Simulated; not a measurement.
# Si: Al on a Si site, part 3 of 4

Aim: put Al on a Si site into a supercell of Si (C2/m host), relax it, and see where its spin, its levels and any extra charge sit.

DFT PBE, scalar-relativistic, plane waves, PAW. The steps go on from the part before.

## (4) The neutral defect

The input, input.yaml:

```yaml
crystal:
  lattice:
    - [-1.0e-06, -7.691861, 0.0]
    - [6.1674, 1.922965, 6.288814]
    - [-7.661131, 1.922965, 6.288814]
  atoms:
    - { symbol: Al, position: [0.2180168553, 0.4861988023, 0.386661106], spin: 0.2 }
    - { symbol: Si, position: [0.4673874212, 0.9913985995, 0.8791396113] }
    - { symbol: Si, position: [0.7173861644, 0.491939302, 0.380905956] }
    - { symbol: Si, position: [0.9677844919, 0.9936486612, 0.880700779] }
    - { symbol: Si, position: [0.0308511309, 0.0063074178, 0.1169522759] }
    - { symbol: Si, position: [0.2861900881, 0.5130724285, 0.6288530524], spin: 0.2 }
    - { symbol: Si, position: [0.529093855, 0.000137676, 0.1143338755] }
    - { symbol: Si, position: [0.7825318861, 0.5086348597, 0.6180399371] }
    - { symbol: Si, position: [0.1620059065, 0.8873289117, 0.7654684095] }
    - { symbol: Si, position: [0.6639349083, 0.8865574971, 0.7657928117] }
    - { symbol: Si, position: [0.4147454602, 0.3800569909, 0.2609003011], spin: 0.2 }
    - { symbol: Si, position: [0.9047526179, 0.3781534266, 0.2636722098], spin: 0.2 }
    - { symbol: Si, position: [0.0868440606, 0.6169260517, 0.7363066455] }
    - { symbol: Si, position: [0.5907804606, 0.6172273368, 0.7350626703] }
    - { symbol: Si, position: [0.3389966717, 0.1142611514, 0.2273557241] }
    - { symbol: Si, position: [0.8314517649, 0.1117026541, 0.2290843423] }
    - { symbol: Si, position: [0.0137237151, 0.2429565021, 0.8172338299] }
    - { symbol: Si, position: [0.5159058441, 0.2421834611, 0.8172904117] }
    - { symbol: Si, position: [0.2653758816, 0.7441760924, 0.3228097486], spin: 0.2 }
    - { symbol: Si, position: [0.7636703109, 0.7406069974, 0.3149489433] }
    - { symbol: Si, position: [0.2379764506, 0.2625339442, 0.688508252] }
    - { symbol: Si, position: [0.7366387094, 0.2599972971, 0.6848458432] }
    - { symbol: Si, position: [0.4816729613, 0.755772649, 0.1854478255] }
    - { symbol: Si, position: [0.9892676972, 0.7588335161, 0.1857455047] }
    - { symbol: Si, position: [0.1470489535, 0.0234926404, 0.5649891449] }
    - { symbol: Si, position: [0.6457838002, 0.0201962709, 0.5646956796] }
    - { symbol: Si, position: [0.3964114837, 0.5169073532, 0.0647576403] }
    - { symbol: Si, position: [0.8951092751, 0.516411751, 0.0689639492] }
    - { symbol: Si, position: [0.1029419203, 0.4832838276, 0.9361886727] }
    - { symbol: Si, position: [0.6071928378, 0.4850393124, 0.9336123134] }
    - { symbol: Si, position: [0.3548172845, 0.9882416776, 0.4306927884] }
    - { symbol: Si, position: [0.8536679597, 0.98262141, 0.4323171294] }
magnetization:
  spin_polarized: true
basis:
  ecutwfc: 420
  fft_grid_basis: typed
kpoints:
  mp_grid: { grid: [2, 2, 1] }
hamiltonian:
  xc: pbe
  pseudopotentials: { kind: paw }
scf:
  occupations: { method: gaussian, width: 0.05 }
output:
  forces: true
  stress: false
  eigenvalues: true
  bader: true
  write_density: true
  volumetric_format: npy
  populations: true
```

Run with:

```
$ dft run input.yaml --threads 4 --pin off --max-ram 10240MiB --backend cpu --events-out ev --progress --plain --runs-dir out
```

The log of the run:

```text
Warning: RAYON_NUM_THREADS=4 ignored (pool sized by the plan → 4); use --threads N
Engine: dft, aarch64-unknown-linux-gnu
Pseudopotentials: kind: paw
Pseudopotential: Al, paw, valence charge 3, recommended cutoff 420 eV (normal), Al.paw
Pseudopotential: Si, paw, valence charge 4, recommended cutoff 420 eV (normal), Si.paw
Functional definition: PBE
  parameter kappa = 0.804
  parameter beta = 0.06672455060314922
  exchange = pbe_x(kappa = kappa, mu = beta*pi^2/3)
  correlation = pbe_c(beta = beta)
Crystal: 32 atoms, lattice volume = 668.923 Å³
Basis set: ecut = 420 eV, 13067 PW (Γ), exchange–correlation on 108×128×144 points (8 copies of the dense FFT grid, shifted against one another)
Bands: 96, of which v1, the nominal top of the filled ones, is band 64 counted from 1 (63 counted from 0)
Symmetry: 1 space group operations
Space group: P1 (ITA 1), of the structure as read, at distance tolerance 8.7e-5 Å
Magnetic group: BNS 1.1 (UNI 1), of the structure as read, at distance tolerance 8.7e-5 Å
k-points: 4
Non-local potential: Al, projectors of the file, l = 0: 2, l = 1: 2, l = 2: 1
Non-local potential: Si, projectors of the file, l = 0: 2, l = 1: 2, l = 2: 2
PAW form: soft (Blöchl's): semilocal exchange-correlation on the pseudo side does not see the compensation charge
PAW one-centre angular grid: Al, 110 points (default); XC on 64 Gauss nodes
PAW one-centre angular grid: Si, 110 points (default); XC on 64 Gauss nodes
Initial density: superposition of atomic densities (chi_scale 0.1, normalization cell)
Starting moments: Σ|m| = 1 μB on 5 of 32 sites
Initial wavefunctions: pseudopotential atomic-orbital guess
Functional: x = pbe(κ = 0.804, μ = 0.2195149727645171), c = pbe(β = 0.06672455060314922)
SCF iter   1: F=—  HF=-20247.341315 eV  |F-HF|=—  |Δ(HF+E_count)|=         —  Δρ=2.25e-2 (↑2.20e-2 ↓2.25e-2)  dr2=1.43e1  dr2_m=1.68e-2  M=0.003 μB ∫|m|=0.239 μB  β_m=0.30  ethr=3.10e-3  ⟨swp⟩=6.5  Hψ=3851  notcnv=0  defer=35
preconditioner: auto → Resta (q_TF=auto, 2.068 Å⁻¹)  ε∞=5.2  [insulator: Δε(μ)=0.182 eV  Ē_g=7.917 eV  σ=0.050 eV  W_gap=0.99  n_scr=106 (ndim 8)  ℏωp=16.2 eV  f_vac=0.000  D(μ)=0.21/eV (n_scr^D=0)  ε∞_Penn≈5.2]
spin=Collinear: Resta preconditioning applied to the charge; magnetization (m = ρ↑ − ρ↓) channel mixes plain (no charge-response kernel on spin).
SCF iter   2: F=—  HF=-20245.805554 eV  |F-HF|=—  |Δ(HF+E_count)|=    1.54e0  Δρ=1.68e-2 (↑1.64e-2 ↓1.68e-2)  dr2=7.92e0  dr2_m=8.97e-3  M=0.000 μB ∫|m|=0.183 μB  β_m=0.30  ethr=3.10e-3  ⟨swp⟩=1.0  Hψ=888  notcnv=0  defer=60
SCF iter   3: F=—  HF=-20243.958928 eV  |F-HF|=—  |Δ(HF+E_count)|=    1.85e0  Δρ=2.52e-3 (↑2.52e-3 ↓2.38e-3)  dr2=2.65e-1  dr2_m=4.61e-3  M=0.000 μB ∫|m|=0.140 μB  β_m=0.30  ethr=3.10e-3  ⟨swp⟩=3.0  Hψ=1054  notcnv=0  defer=60
SCF iter   4: F=—  HF=-20243.961113 eV  |F-HF|=—  |Δ(HF+E_count)|=   2.19e-3  Δρ=1.65e-3 (↑1.65e-3 ↓1.65e-3)  dr2=1.05e-1  dr2_m=2.52e-3  M=0.000 μB ∫|m|=0.109 μB  β_m=0.30  ethr=2.08e-4  ⟨swp⟩=1.8  Hψ=912  notcnv=0  defer=220
SCF iter   5: F=—  HF=-20244.001757 eV  |F-HF|=—  |Δ(HF+E_count)|=   4.06e-2  Δρ=8.87e-4 (↑7.96e-4 ↓8.87e-4)  dr2=1.73e-2  dr2_m=1.39e-3  M=0.000 μB ∫|m|=0.083 μB  β_m=0.30  ethr=8.28e-5  ⟨swp⟩=2.0  Hψ=912  notcnv=0  defer=220
SCF iter   6: F=—  HF=-20244.016665 eV  |F-HF|=—  |Δ(HF+E_count)|=   1.49e-2  Δρ=4.49e-4 (↑4.49e-4 ↓4.18e-4)  dr2=3.31e-3  dr2_m=7.68e-4  M=0.000 μB ∫|m|=0.065 μB  β_m=0.30  ethr=1.36e-5  ⟨swp⟩=2.0  Hψ=881  notcnv=0  defer=220
SCF iter   7: F=—  HF=-20244.021541 eV  |F-HF|=—  |Δ(HF+E_count)|=   4.88e-3  Δρ=2.90e-4 (↑2.90e-4 ↓2.85e-4)  dr2=6.07e-4  dr2_m=4.30e-4  M=0.000 μB ∫|m|=0.050 μB  β_m=0.30  ethr=2.61e-6  ⟨swp⟩=2.0  Hψ=1035  notcnv=0  defer=220
Mixer restart at iter 7: flushing history
spin-set hold released at iteration 7 (site moments contracting): the magnetisation degrees of freedom join the quasi-Newton model from the next iteration; the mixer history was flushed
SCF iter   8: F=—  HF=-20244.022056 eV  |F-HF|=—  |Δ(HF+E_count)|=   5.15e-4  Δρ=2.16e-4 (↑2.16e-4 ↓2.16e-4)  dr2=2.93e-4  dr2_m=2.43e-4  M=0.000 μB ∫|m|=0.039 μB  β_m=0.65  ethr=4.78e-7  ⟨swp⟩=2.5  Hψ=921  notcnv=0  defer=220
SCF iter   9: F=—  HF=-20244.022914 eV  |F-HF|=—  |Δ(HF+E_count)|=   8.58e-4  Δρ=3.17e-5 (↑3.17e-5 ↓2.93e-5)  dr2=1.50e-5  dr2_m=3.91e-6  M=0.000 μB ∫|m|=0.008 μB  β_m=0.77  ethr=2.30e-7  ⟨swp⟩=2.0  Hψ=1056  notcnv=0  defer=220
SCF iter  10: F=—  HF=-20244.022923 eV  |F-HF|=—  |Δ(HF+E_count)|=   9.00e-6  Δρ=1.06e-5 (↑1.05e-5 ↓1.06e-5)  dr2=3.48e-6  dr2_m=3.45e-7  M=0.000 μB ∫|m|=0.003 μB  β_m=0.88  ethr=1.18e-8  ⟨swp⟩=2.0  Hψ=1276  notcnv=0  defer=220
SCF iter  11: F=—  HF=-20244.022931 eV  |F-HF|=—  |Δ(HF+E_count)|=   7.55e-6  Δρ=2.69e-6 (↑2.69e-6 ↓2.51e-6)  dr2=3.84e-7  dr2_m=1.11e-8  M=-0.000 μB ∫|m|=0.000 μB  β_m=0.94  ethr=2.74e-9  ⟨swp⟩=2.0  Hψ=1056  notcnv=0  defer=220
SCF iter  12: F=—  HF=-20244.022931 eV  |F-HF|=—  |Δ(HF+E_count)|=   4.78e-7  Δρ=9.18e-7 (↑8.24e-7 ↓9.18e-7)  dr2=4.96e-8  dr2_m=1.89e-9  M=-0.000 μB ∫|m|=0.000 μB  β_m=0.97  ethr=7.87e-11  ⟨swp⟩=15.5  Hψ=5156  notcnv=0
SCF iter  13: F=—  HF=-20244.022931 eV  |F-HF|=—  |Δ(HF+E_count)|=   1.73e-8  Δρ=3.13e-7 (↑3.13e-7 ↓2.81e-7)  dr2=3.55e-9  dr2_m=3.49e-10  M=-0.000 μB ∫|m|=0.000 μB  β_m=0.98  ethr=3.91e-11  ⟨swp⟩=3.8  Hψ=1798  notcnv=0
SCF iter  14: F=-20244.022931 eV  HF=-20244.022931 eV  |F-HF|=3.27e-11  |Δ(HF+E_count)|=   1.80e-9  Δρ=8.39e-8 (↑8.07e-8 ↓8.39e-8)  dr2=2.04e-10  dr2_m=2.92e-11  M=-0.000 μB ∫|m|=0.000 μB  ethr=2.80e-12  ⟨swp⟩=3.0  Hψ=1444  notcnv=0
SCF 1 converged in 14 iterations: F = -20244.022931 eV  dr2 = 2.04e-10
WARN: the starting moments were not kept: the SCF closed with an absolute magnetisation of 2.8e-5 μB, where they sum to 1 μB in size (5 sites). That is at most 0.1 of that sum. Measured as dr2_m measures the in/out step, that magnetisation stands 1.1e-11 eV from none, at or under the dr2_threshold of 1.0e-7 eV: it is no larger than a step whose dr2_m would equal this threshold. The system may hold no moment; this SCF shows only that its start led to no more than that. To try another start: raise the starting moments (crystal.atoms[].spin, magnetization.per_species, magnetization.initial_magnetization, or on a non-collinear deck that types none of these the spinor_matrix: blocks that start its atoms; where the total moment is fixed, keep their sum and leave initial_magnetization as it is; typed ones take the place of any that the run laid by itself, positive ones on a crystal's lanthanoids without a Hubbard term where scf.initial_density.shell_occupations: [] is typed) or, if the notice of its spin-set hold's release reads "site moments contracting" or "site moments show no strong build", lengthen the hold (scf.mixing.spin_hold: { on: { confirm: 4 } }). Each may lead to a state that holds a moment. A second SCF, from the converged charge density, with the starting moments and any scf.initial_density.shell_occupations laid on it anew, would have followed, and was not run: the deck does not ask for one (magnetization.retry_lost_moments is false, the default). To let it run, set magnetization.retry_lost_moments: true and run the deck again, where that key's refused combinations let it; where memory then withholds it, that run's warning says so.
SCF converged after 14 iterations
Magnetization: -0.0000 μB (63.5000 up, 63.5000 down)
Absolute magnetization: 0.0000 μB (∫|ρ↑−ρ↓|, with the PAW one-centre terms)
Spin contamination: 0.0000 ħ² per cell (⟨S²⟩ above its minimum at these occupations)
Per-site moments (μB) at R_I (Å): [(2.8619094820109065e-7, 0.9864210408881465), (-3.818516848999465e-8, 0.9593350180335801), (9.235289980311739e-7, 0.9654235866456459), (1.1637664133691417e-8, 0.9629714065224545), (-1.1414156333512691e-7, 0.9629714065224545), (-1.0774327802519342e-6, 0.962976749781017), (-1.0025486470253554e-7, 0.9584248454134605), (-1.9147381275260565e-7, 0.9660981348905455), (-2.2317189815641246e-8, 0.9792009751810958), (-3.3750173930585495e-8, 0.9755872784328115), (-1.2936468926466144e-6, 0.9633918513631206), (-1.2593082071123547e-6, 0.9660011666629287), (5.357817532943229e-7, 0.9728036363472744), (6.138105050352301e-7, 0.9706208632971086), (3.995212266336684e-7, 0.9633918513631206), (4.912934767768338e-7, 0.9660011666629287), (-9.788649714468674e-9, 0.9608041868961761), (-3.646008625224371e-8, 0.9606875552409855), (-9.12606006491148e-7, 0.9549789170358242), (-1.4989951700840064e-7, 0.9638885551428741), (4.520741592513557e-7, 0.9606875552409855), (6.923901095752918e-9, 0.9608041868961761), (4.3055672936187233e-7, 0.9584248454134605), (4.501679107381421e-7, 0.9638126991131967), (-1.4695310732844083e-7, 0.9650203598293393), (-1.0007086634482102e-7, 0.9617629335979626), (4.604862261557573e-7, 0.9599028960359905), (4.548601430690823e-7, 0.9583893793316342), (-2.0758401824092936e-7, 0.9609312323748572), (-1.9926451746424023e-7, 0.9583893793316342), (4.615304513720442e-7, 0.9549789170358242), (-3.321120526624458e-8, 0.9638885551428741)]
Free energy (F): -20244.022931 eV
Harris-Foulkes:  -20244.022931 eV  (|F-HF|=3.27e-11)
Internal energy: -20244.022931 eV  (E = F + TS)
E sigma→0 (E₀):  -20244.022931 eV
Entropy (-TS):   -0.000000 eV (-0.000 meV/atom)
Fermi energy:    5.758719 eV
--- Per-component energies (eV) ---
  E_band       = 95.570987
  E_kinetic    = 1273.533405
  E_local      = -1120.449689  (includes V_loc(G=0)·N_el)
  E_nonlocal   = 816.210010
  E_hartree    = 341.443808
  E_xc         = -1749.022813
  E_vxc        = -1475.829485  (∫ρ·V_xc dr)
  E_paw        = -16364.077249  (= ΣΔE_a)
  E_vpaw       = -80.780907  (= ΣTr[D̂ρ^β])
  E_aug_tail   = 0.000186  (compensation charges beyond the density's cutoff)
  E_ewald      = -3441.660590
  E_smearing   = -0.000000  (= −TS)
  E_closure    = 0.000000  (closes the sum)
  Σ components = -20244.022931   (vs F -20244.022931, Δ=0.00e0)
--- Forces (eV/Å), atoms counted from 1 ---
  atom   1  Al    -0.00310033     0.00187376    -0.00703600
  atom   2  Si    -0.00305779    -0.00668646    -0.00534085
  atom   3  Si    -0.00480246    -0.00159105    -0.00354328
  atom   4  Si     0.00133671     0.00673885    -0.00155988
  atom   5  Si    -0.00097369    -0.00543094    -0.00151870
  atom   6  Si    -0.00217052    -0.00235092    -0.00705013
  atom   7  Si    -0.00577042     0.00523258    -0.00574297
  atom   8  Si    -0.00280517     0.00449962     0.00757413
  atom   9  Si    -0.00329690    -0.00426456    -0.00307969
  atom  10  Si    -0.00435389     0.00429037    -0.00293430
  atom  11  Si     0.00320117     0.00447899     0.01163623
  atom  12  Si     0.00073078    -0.00689673     0.01177197
  atom  13  Si     0.00116774    -0.00547236    -0.00505475
  atom  14  Si     0.00598792     0.00233487    -0.00198445
  atom  15  Si     0.00223471    -0.00182315    -0.00562244
  atom  16  Si     0.00963493     0.00247466    -0.00142030
  atom  17  Si     0.00029577     0.00008495    -0.00012750
  atom  18  Si    -0.00063073    -0.00062602     0.00007212
  atom  19  Si    -0.00199489     0.00241401     0.00745819
  atom  20  Si    -0.00373247    -0.00112284    -0.00139678
  atom  21  Si     0.01632391     0.00254221     0.01036807
  atom  22  Si     0.00895942    -0.00016967    -0.00750330
  atom  23  Si    -0.00231687    -0.00007919     0.00525352
  atom  24  Si    -0.00733535     0.00248413     0.00073030
  atom  25  Si    -0.00092952    -0.00116786     0.01096596
  atom  26  Si    -0.00525322     0.00075395     0.00914231
  atom  27  Si     0.00397216     0.00084211    -0.00008491
  atom  28  Si    -0.00154565    -0.00374488    -0.00434132
  atom  29  Si     0.00228857     0.00707267    -0.00504611
  atom  30  Si     0.00168290    -0.00612249    -0.00201510
  atom  31  Si    -0.00284138    -0.00437497    -0.00193204
  atom  32  Si    -0.00090399     0.00380566    -0.00063744
  max |Σ_I F_I| component: 1.45e-6 eV/Å
--- Band table (eV; the first three rows and the last of 8) ---
  k-point 0 ↑: bands = ["-6.2145", "-5.4181", "-5.0070", "-4.2665", "-4.1085", "-4.0457", "-3.9127", "-3.7881", "-3.7489", "-3.7379", "-3.5785", "-3.2950", "-3.2638", "-2.8752", "-2.3327", "-2.1287", "-1.7689", "-1.5330", "-1.2644", "-0.8596", "-0.8191", "-0.6687", "-0.6022", "-0.4948", "-0.1638", "0.0131", "0.5118", "0.6527", "0.9104", "1.3729", "1.4082", "1.6751", "1.7554", "1.8470", "2.3429", "2.3552", "2.4017", "2.4847", "2.5796", "2.6641", "2.9363", "3.0271", "3.1102", "3.1251", "3.1819", "3.2048", "3.4131", "3.4345", "3.5996", "3.6232", "3.8089", "3.8391", "3.9608", "4.0119", "4.2634", "4.4790", "4.5193", "4.8563", "5.0523", "5.0890", "5.2819", "5.3127", "5.9217", "6.0335", "6.2528", "6.4986", "6.6970", "6.8260", "7.2220", "7.3048", "7.4133", "7.4745", "7.6056", "7.6709", "7.8316", "7.9963", "8.0512", "8.2343", "8.3302", "8.4772", "8.5695", "8.6104", "8.9001", "8.9222", "8.9562", "8.9671", "9.0045", "9.0535", "9.0807", "9.1347", "9.1928", "9.2716", "9.3346", "9.3923", "9.5249", "9.6094"]
[... 3 lines left out ...]
--- Löwdin populations: 32 sites ---
  site symbol       q [e]    m [muB]
     0     Al      2.8793     0.0000
     1     Si      3.9553    -0.0000
     2     Si      3.9267     0.0000
     3     Si      3.9570     0.0000
     4     Si      3.9547    -0.0000
     5     Si      4.0661    -0.0000
     6     Si      3.9596    -0.0000
     7     Si      3.9568    -0.0000
     8     Si      3.9431    -0.0000
     9     Si      3.9423    -0.0000
    10     Si      4.0293    -0.0000
    11     Si      4.0362    -0.0000
    12     Si      3.9320     0.0000
    13     Si      3.9390     0.0000
    14     Si      3.9331     0.0000
    15     Si      3.9329     0.0000
    16     Si      3.9705    -0.0000
    17     Si      3.9694    -0.0000
    18     Si      4.0576    -0.0000
    19     Si      3.9603    -0.0000
    20     Si      3.9553     0.0000
    21     Si      3.9663    -0.0000
    22     Si      3.9527     0.0000
    23     Si      3.9551     0.0000
    24     Si      3.9507    -0.0000
    25     Si      3.9496    -0.0000
    26     Si      3.9468     0.0000
    27     Si      3.9441     0.0000
    28     Si      3.9455    -0.0000
    29     Si      3.9447    -0.0000
    30     Si      3.9500     0.0000
    31     Si      3.9527    -0.0000
  spilling = 0.010121 (of n_electrons = 127.000000)
--- Bader charges: 32 sites ---
  site symbol  charge [e]  shift [e]    m [muB]
     0     Al      1.8143     0.0016     0.0000
     1     Si      0.0256     0.0030     0.0000
     2     Si      0.0081     0.0007     0.0000
     3     Si      0.0270     0.0036     0.0000
     4     Si      0.0154     0.0021     0.0000
     5     Si     -0.4013     0.0121     0.0000
     6     Si      0.0192     0.0032     0.0000
     7     Si      0.0255     0.0032     0.0000
     8     Si      0.0231     0.0002     0.0000
     9     Si      0.0243     0.0002     0.0000
    10     Si     -0.3907     0.0057     0.0000
    11     Si     -0.3954     0.0060     0.0000
    12     Si      0.0209     0.0010     0.0000
    13     Si      0.0144     0.0007     0.0000
    14     Si      0.0226     0.0013     0.0000
    15     Si      0.0166     0.0015     0.0000
    16     Si     -0.0798     0.0074     0.0000
    17     Si     -0.0816     0.0072     0.0000
    18     Si     -0.3947     0.0128     0.0000
    19     Si     -0.0819     0.0080     0.0000
    20     Si     -0.0909     0.0056     0.0000
    21     Si     -0.0720     0.0062     0.0000
    22     Si     -0.0850     0.0094     0.0000
    23     Si     -0.0882     0.0089     0.0000
    24     Si      0.0028     0.0011     0.0000
    25     Si      0.0064     0.0004     0.0000
    26     Si      0.0218     0.0028     0.0000
    27     Si      0.0282     0.0033     0.0000
    28     Si      0.0165     0.0006     0.0000
    29     Si      0.0174     0.0004     0.0000
    30     Si      0.0030     0.0002     0.0000
    31     Si      0.0084     0.0006     0.0000
  estimated error of the sums over rays = 5.6e-4 e
```

It took 2 min on 4 threads of Arm Neoverse V2, shared host; peak memory 1.8 GiB.

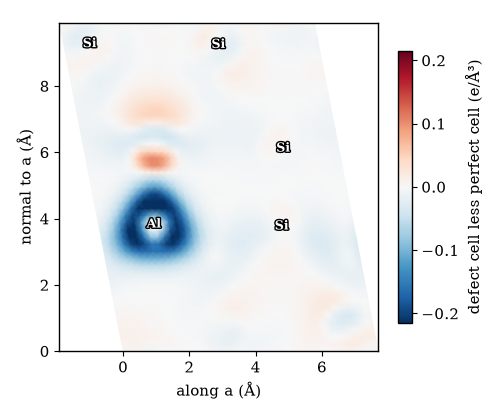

Density of the defect cell less that of the perfect one in a lattice plane of the grid's cell (edges 7.69 and 10.10 Å, at 0.492 of the third edge), which holds Al and Si; moved atoms show as pairs of gain and loss.

(Continued in part 4 of 4.)
